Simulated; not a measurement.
# How the magnetic order of MnPt melts

MnPt, tetragonal, space group P4/mmm (No. 123), a = 2.830 Å and c = 3.660 Å. Classical Heisenberg spins (576 of them), simulated by Monte Carlo with exchange couplings computed with LDA.

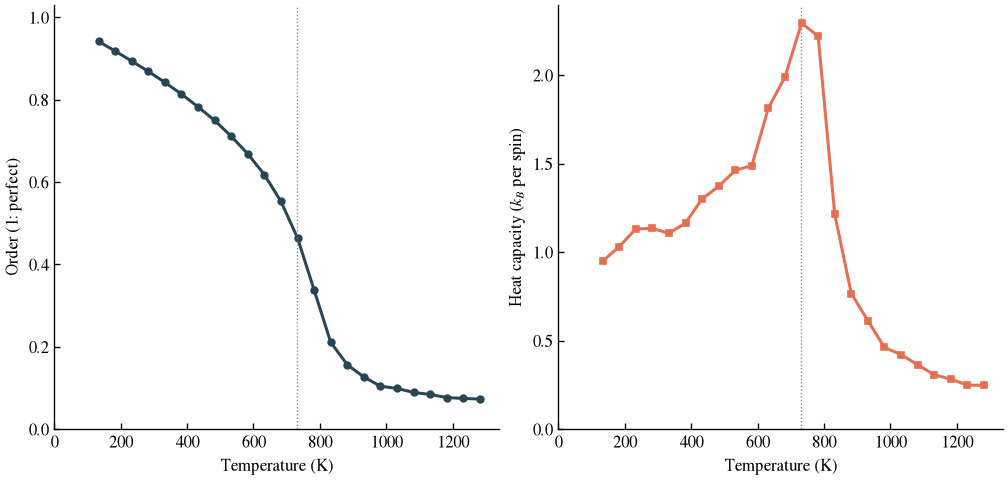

The heat capacity peaks near 730 K, where the antiferromagnetic order breaks down; the grid of temperatures makes this uncertain by some 50 K. Mean-field theory with the same couplings puts the transition at 1091 K, about 50 % higher, because it leaves out the fluctuations of neighbouring spins. Couplings and temperature belong to the order that was computed; the real material may order differently. Above the peak a little order remains because the simulated piece of crystal is finite, and the scatter of the points is statistical. Towards low temperature the heat capacity tends to one k_B per spin, not to zero: the spins are classical vectors.

Cost of the run (SCF, exchange couplings and bands, from a saved state, LDA, spin-polarised, MnPt, 4 atoms, k-mesh 6×12×10, cutoff 420 eV): 10 min of wall time on 2 threads of Arm Neoverse V2, shared host. The earlier runs whose files it reads are not counted.
